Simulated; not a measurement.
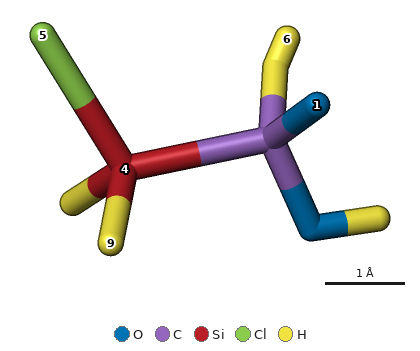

Figure 1. The input geometry (stick view, seen at an oblique angle; atoms are numbered from 1 in the order of the input).

Single-point calculation of CH₅ClO₂Si

CH₅ClO₂Si, computed with RKS RPBE-d4/pcseg-2.

Some settings of this run were made unusual or wrong on purpose. The geometry comes from this level: PBE0-D4/def2-TZVP. Figures and captions count atoms from 1; the log counts them from 0 in places.

**The input**
```yaml
crystal:
  periodic: [false, false, false]
  atoms:
    - {symbol: O, position_ang: [-0.232518, -1.031888, 1.305084]}
    - {symbol: C, position_ang: [0.519862, -0.425384, 0.307227]}
    - {symbol: O, position_ang: [0.807148, -1.248405, -0.710752]}
    - {symbol: Si, position_ang: [-0.403583, 1.030378, -0.532090]}
    - {symbol: Cl, position_ang: [-0.812839, 2.544223, 0.842805]}
    - {symbol: H, position_ang: [1.728525, 0.106678, 1.160706]}
    - {symbol: H, position_ang: [1.428525, 0.056678, 0.860706]}
    - {symbol: H, position_ang: [1.335645, -1.897845, -0.424983]}
    - {symbol: H, position_ang: [-1.749854, 0.560903, -0.997480]}
    - {symbol: H, position_ang: [0.304113, 1.706765, -1.557234]}
basis:
  gaussian: {orbitals: pcseg-2, final_grid: {core_spheres: 8, valence_spheres: 7, degree: 23}}
hamiltonian: {xc: {name: RPBE}, dispersion: d4}
scf: {lower_state_search: light}
output: {forces: true}
```

Run on 4 threads of Arm Neoverse V2, 23 GiB of memory available, shared host.

Command:
```bash
dft run in.yaml --threads 4 --pin off --events-out ev --progress --plain --max-ram 10444MiB
```

**The program's output**
```
Functional definition: RPBE
  name "RPBE"
  cite "Hammer, Hansen & Nørskov, Phys. Rev. B 59, 7413 (1999) doi:10.1103/PhysRevB.59.7413"
  cite "Perdew, Burke & Ernzerhof, Phys. Rev. Lett. 77, 3865 (1996) doi:10.1103/PhysRevLett.77.3865"
  parameter kappa = 0.804
  parameter beta = 0.06672455060314922
  exchange = rpbe_x(kappa = kappa, mu = beta*pi^2/3)
  correlation = pbe_c(beta = beta)
1256 factors; their error is unknown
mean field evaluation 1: about -25598.5341 eV, gradient 6.4e1 eV
mean field evaluation 2: about -25512.7815 eV, gradient 1.7e2 eV
mean field evaluation 4: about -25605.3711 eV, gradient 1.5e1 eV
mean field evaluation 8: about -25605.9843 eV, gradient 2.8e-1 eV
mean field evaluation 16: about -25605.9282 eV, gradient 1.4e-3 eV
mean field -25605.92820761 eV, -941.0005053080 hartree, gradient 3.9e-5 eV, S^2 0.000000; 0 other end points of the search recorded, 0 dependent functions left out
the calculation of the forces begins
reference -25605.92826349 eV, -941.0005073617 hartree; 29, 29 occupied and 199, 199 virtual orbitals, 1256 factors
Total energy: -25606.77435829 eV, -941.0316007721 hartree
Atom 0 at    -0.232518    -1.031888     1.305084 Å, force     3.275654     2.704794    -3.122936 eV/Å
Atom 1 at     0.519862    -0.425384     0.307227 Å, force   -11.510863    -4.741348     1.379756 eV/Å
Atom 2 at     0.807148    -1.248405    -0.710752 Å, force    -0.642824     3.907122    -3.028590 eV/Å
Atom 3 at    -0.403583     1.030378    -0.532090 Å, force    -1.313610     0.525053     1.374989 eV/Å
Atom 4 at    -0.812839     2.544223     0.842805 Å, force     0.177527    -0.233330     0.040794 eV/Å
Atom 5 at     1.728525     0.106678     1.160706 Å, force    26.334664     4.765407    25.067154 eV/Å
Atom 6 at     1.428525     0.056678     0.860706 Å, force   -20.603752    -2.207942   -22.276502 eV/Å
Atom 7 at     1.335645    -1.897845    -0.424983 Å, force     3.004390    -4.935967     1.724056 eV/Å
Atom 8 at    -1.749854     0.560903    -0.997480 Å, force     0.377064    -0.250073     0.023340 eV/Å
Atom 9 at     0.304113     1.706765    -1.557234 Å, force     0.901750     0.466283    -1.182062 eV/Å
Dipole moment:     0.728600    -0.067712    -0.440657 e Å
```

**Outcome**

| quantity | value |
| --- | --- |
| outcome | converged |
| total energy | −25606.7744 eV |
| mean-field energy | −25605.9283 eV |
| dispersion energy | −0.8461 eV |
| SCF solution under orbital rotations | stable |
| largest force (length of the vector) | 36.669 eV/Å |
| dipole moment | 4.10 D |
| wall time | 1.6 s (CPU time 5.3 s) |
| peak memory | 0.26 GiB |

**What went wrong**

The input was spoiled on purpose: two atoms are placed far too close. The run converged all the same; its numbers are those of the faulty input and shouldn't be used.
